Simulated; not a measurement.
# MnCuO2: the cost of one run

Method: DFT PBE+U (U_eff = 5 eV on Cu d, Mn d), plane waves, PAW.

A COD entry behind a cell of this session may itself be a prediction, so a difference from it is no test against experiment.

### 1 The system as given

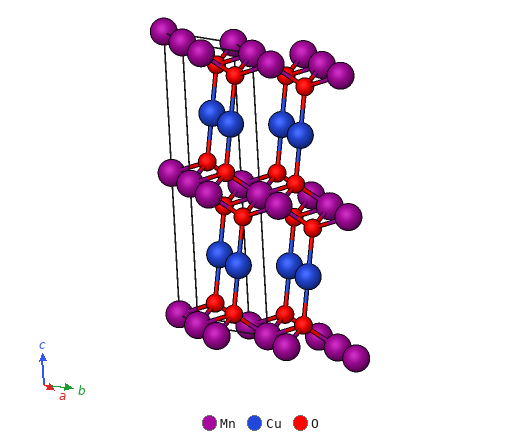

The starting structure, seen slightly off an axis (manganese purple, copper blue, oxygen red). 2×2×1 cells are drawn. Atoms on the faces are drawn again on the opposite ones.

As a file:

```
CELL_PARAMETERS angstrom
2.76500 -1.44200 0.00000
2.76500 1.44200 0.00000
-2.97342 0.00000 11.41510
ATOMIC_POSITIONS crystal
Mn 0.00000 0.00000 0.00000
Cu 0.50000 0.50000 0.25000
O 0.41600 0.41600 0.07150
O 0.58400 0.58400 0.42850
Mn 0.00000 0.00000 0.50000
Cu 0.50000 0.50000 0.75000
O 0.41600 0.41600 0.57150
O 0.58400 0.58400 0.92850
```

Magnetic order typed: antiferromagnetic, doubled cell 0 0 1/2.

An earlier series on this cell reached its lowest free state from «from atoms, default search», perhaps among other starts.

### 2 Random orbitals: single harmonics, second filling

File input.yaml:

```yaml
crystal:
  lattice:
    - [2.76500025, -1.44200013, 0.0]
    - [2.76500025, 1.44200013, 0.0]
    - [-2.97342026, 0.0, 11.41510104]
  atoms:
    - { symbol: Mn, position: [0.0, 0.0, 0.0], spin: 3.0 }
    - { symbol: Cu, position: [0.5, 0.5, 0.25], spin: 1.0 }
    - { symbol: O, position: [0.416, 0.416, 0.0715] }
    - { symbol: O, position: [0.584, 0.584, 0.4285] }
    - { symbol: Mn, position: [0.0, 0.0, 0.5], spin: -3.0 }
    - { symbol: Cu, position: [0.5, 0.5, 0.75], spin: -1.0 }
    - { symbol: O, position: [0.416, 0.416, 0.5715] }
    - { symbol: O, position: [0.584, 0.584, 0.9285] }
basis:
  ecutwfc: 420
  ecutrho_ratio: 4
kpoints:
  mp_grid: { grid: [7, 7, 2] }
hamiltonian:
  xc: pbe
  hubbard:
    sites:
      - { site: 0, l: d, u_eff: 5.0, starting_ns: [{ spin: up, occupation_matrix: s0up }, { spin: down, occupation_matrix: s0down }] }
      - { site: 1, l: d, u_eff: 5.0, starting_ns: [{ spin: up, occupation_matrix: s1up }, { spin: down, occupation_matrix: s1down }] }
      - { site: 4, l: d, u_eff: 5.0, starting_ns: [{ spin: up, occupation_matrix: s4up }, { spin: down, occupation_matrix: s4down }] }
      - { site: 5, l: d, u_eff: 5.0, starting_ns: [{ spin: up, occupation_matrix: s5up }, { spin: down, occupation_matrix: s5down }] }
    occupation_matrices:
      s0up:
        matrix:
          - [0.97, 0.0, 0.0, 0.0, 0.0]
          - [0.0, 0.97, 0.0, 0.0, 0.0]
          - [0.0, 0.0, 0.02, 0.0, 0.0]
          - [0.0, 0.0, 0.0, 0.97, 0.0]
          - [0.0, 0.0, 0.0, 0.0, 0.97]
      s0down:
        matrix:
          - [0.02, 0.0, 0.0, 0.0, 0.0]
          - [0.0, 0.02, 0.0, 0.0, 0.0]
          - [0.0, 0.0, 0.97, 0.0, 0.0]
          - [0.0, 0.0, 0.0, 0.02, 0.0]
          - [0.0, 0.0, 0.0, 0.0, 0.02]
      s1up:
        matrix:
          - [0.97, 0.0, 0.0, 0.0, 0.0]
          - [0.0, 0.97, 0.0, 0.0, 0.0]
          - [0.0, 0.0, 0.97, 0.0, 0.0]
          - [0.0, 0.0, 0.0, 0.97, 0.0]
          - [0.0, 0.0, 0.0, 0.0, 0.97]
      s1down:
        matrix:
          - [0.97, 0.0, 0.0, 0.0, 0.0]
          - [0.0, 0.02, 0.0, 0.0, 0.0]
          - [0.0, 0.0, 0.97, 0.0, 0.0]
          - [0.0, 0.0, 0.0, 0.97, 0.0]
          - [0.0, 0.0, 0.0, 0.0, 0.97]
      s4up:
        matrix:
          - [0.02, 0.0, 0.0, 0.0, 0.0]
          - [0.0, 0.02, 0.0, 0.0, 0.0]
          - [0.0, 0.0, 0.97, 0.0, 0.0]
          - [0.0, 0.0, 0.0, 0.02, 0.0]
          - [0.0, 0.0, 0.0, 0.0, 0.02]
      s4down:
        matrix:
          - [0.02, 0.0, 0.0, 0.0, 0.0]
          - [0.0, 0.97, 0.0, 0.0, 0.0]
          - [0.0, 0.0, 0.97, 0.0, 0.0]
          - [0.0, 0.0, 0.0, 0.97, 0.0]
          - [0.0, 0.0, 0.0, 0.0, 0.97]
      s5up:
        matrix:
          - [0.97, 0.0, 0.0, 0.0, 0.0]
          - [0.0, 0.97, 0.0, 0.0, 0.0]
          - [0.0, 0.0, 0.97, 0.0, 0.0]
          - [0.0, 0.0, 0.0, 0.02, 0.0]
          - [0.0, 0.0, 0.0, 0.0, 0.97]
      s5down:
        matrix:
          - [0.97, 0.0, 0.0, 0.0, 0.0]
          - [0.0, 0.97, 0.0, 0.0, 0.0]
          - [0.0, 0.0, 0.97, 0.0, 0.0]
          - [0.0, 0.0, 0.0, 0.97, 0.0]
          - [0.0, 0.0, 0.0, 0.0, 0.97]
    ns_hold: { iters: 12 }
scf:
  occupations: { method: gaussian, width: 0.05 }
  lower_state_search: "off"
  max_iter: 150
output:
  forces: true
  stress: true
  eigenvalues: true
  populations: true
  hubbard:
    sites:
      - { site: 0, l: d }
      - { site: 1, l: d }
      - { site: 4, l: d }
      - { site: 5, l: d }
magnetization:
  spin_polarized: true
```

The typed matrices put 0.97 on the chosen orbitals and 0.02 on the others, and are held for 12 cycles.

Started as:

```sh
$ dft run input.yaml --threads 4 --pin off --max-ram 6144MiB --backend cpu --events-out ev --progress --plain --runs-dir out
```

What time and memory should one allow on 4 threads of Intel Xeon at 2.70GHz, shared host?

About 33 s, with a peak of 0.72 GiB.
